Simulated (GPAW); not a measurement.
Consider K (P-1).

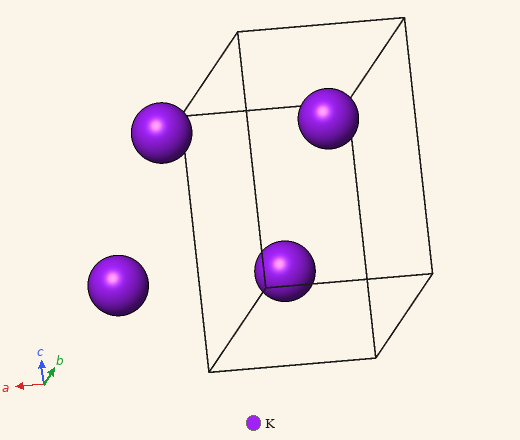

The structure (potassium purple). 2×1×1 cells are drawn.

```xyz
2
Lattice="4.4144 0.0000 0.0000 -0.0015 4.4191 0.0000 -2.1457 -2.1873 8.0101" Properties=species:S:1:pos:R:3 pbc="T T T"
K     2.2507    1.1296    1.9974
K     0.0165    1.1022    6.0127
```

Absorber: atom 1, with 4 K at 4.41 Å, 1 K at 4.54 Å, 1 K at 4.57 Å and 2 K at 4.59 Å (8-fold, site symmetry 1). Method: GPAW, LDA, excited-electron core hole (neutral cell), 4-atom cell with 6.2 Å between holes, 4×4×3 k points, dipole transitions, Gaussian full width 0.9 eV up to 4 eV, rising linearly to 3.5 eV at 25 eV.

This is not the structure that K takes at ambient pressure and room temperature (bcc); it is a model or a phase of other conditions.

Q: What does the K K edge look like?

Main maxima up to 30 eV above the zero (height): 1.7 eV (1.46), 7.0 eV (2.02) and 15.5 eV (1.19). A K edge sees empty p states on the absorber. The total-energy difference is 3612.56 eV. One term is added: -19.73 eV, since the hole is spin-paired here and a spin-polarised one costs that much less in the free atom (computed apart). The photon energy is then 3592.83 eV. The tabulated edge of the element is 3608.4 eV. The functional leaves an error in such absolute values: in the free atom LDA prices this hole 11.1 eV below PBE (computed apart), and PBE is itself good to a few eV.

The K K spectrum (energy from the lowest empty level; intensity scaled to a mean of 1 over the first 20 eV; polarised curves are means over the symmetry-equivalent atoms):

```
E (eV)  isotropic  ε ∥ x  ε ∥ z
  -2.0       0.00   0.00   0.00
  -0.5       0.13   0.16   0.09
   1.0       1.01   0.92   1.18
   2.5       0.93   0.86   1.07
   4.0       0.47   0.49   0.44
   5.5       0.88   0.70   1.24
   7.0       2.02   2.09   1.88
   8.5       1.17   1.22   1.06
  10.0       0.55   0.62   0.40
  11.5       0.64   0.64   0.63
  13.0       0.84   0.79   0.96
  14.5       1.13   1.11   1.17
  16.0       1.18   1.16   1.23
  17.5       1.08   1.06   1.10
  19.0       0.96   0.99   0.90
  20.5       0.86   0.88   0.83
  22.0       0.90   0.92   0.85
  23.5       0.91   0.93   0.89
  25.0       0.89   0.88   0.92
  26.5       0.89   0.87   0.94
  28.0       0.90   0.88   0.95
  29.5       0.92   0.90   0.97
  31.0       0.96   0.95   0.97
```

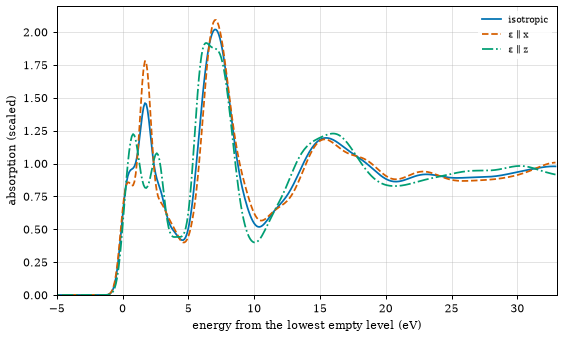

The K K edge.

The holes are only 6.2 Å apart, so the shape is probably not converged with cell size; no larger cell was run here. The mesh is coarse (0.27 Å⁻¹ between points), so small maxima may be mesh ripples. The structure is a computed Materials Project entry and may be a hypothetical form.

Wall times of the underlying runs (GPAW, LDA, K, cutoff 430 eV), all on 4 MPI ranks of AMD EPYC 9R45 (Zen 5), shared host:

| run | atoms | k-mesh | spectrum's k-mesh | empty bands | core hole | wall time |
| --- | --- | --- | --- | --- | --- | --- |
| SCF | 2 | 5×5×3 | – | – | – | 4.5 s |
| core-level spectrum | 4 | 3×3×2 | 4×4×3 | 188 | XCH | 67 s |

[Banner, clock and machine lines of the logs are left out without a mark of their own.]

[Logs are printed without paths, hosts, clocks, repeated set-up lines and the standing remarks that a program may print on its own settings, such as how far it seeks lower states.]

[Hosts, paths, dates, database ids (printed as entryN), source tags and the programs' standing remarks are cut or masked in the printed files.]

[Lists of maxima count a maximum above −3 eV only where it reaches 4 % of the highest in the window and stands out from its surroundings by 2 % of it (1.5 % where it reaches 55 %); shoulders and weaker maxima are passed over, and of the rest the first, up to two pre-edge ones and the few strongest are named.]
